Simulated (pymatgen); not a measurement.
# Diffraction lines of YF₃

Waimirite-(Y) (YF₃) in the orthorhombic space group Pnma, with a = 6.354 Å, b = 6.854 Å and c = 4.395 Å. What is shown is a simulation from the crystal structure: neutrons of 1.909 Å, from 5° to 70°, kinematic theory, B factors of 1.5 to 1.6 Å². Lines under 1 % of the strongest are left out.

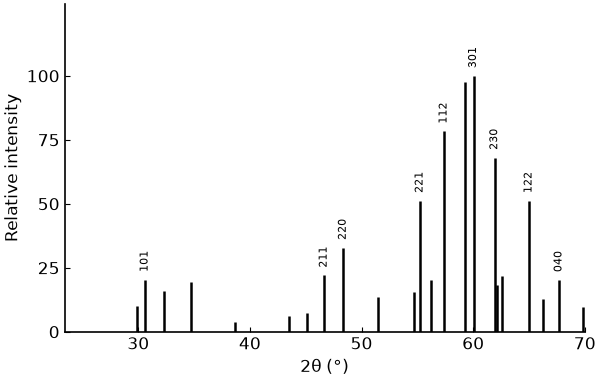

The strongest line is (301) at 2θ = 60.04°, which by Bragg's law belongs to a spacing of 1.908 Å. The next strongest, (131) at 59.24°, reaches 97 % of it. Towards low angles the pattern ends with (011) at 29.90°, from planes 3.700 Å apart.

The nine strongest lines:

```
2θ (°)  d (Å)  hkl  planes  relative intensity
 46.66  2.410  211       8                  22
 48.37  2.330  220       4                  33
 55.25  2.058  221       8                  51
 57.40  1.988  112       8                  78
 59.24  1.931  131       8                  97
 60.04  1.908  301       4                 100
 61.94  1.855  230       4                  68
 62.57  1.838  311       8                  22
 65.01  1.776  122       8                  51
```

Measured cost: 1.3 s on 1 thread of Arm Neoverse V2, shared host (pymatgen, neutron powder pattern, YF3).
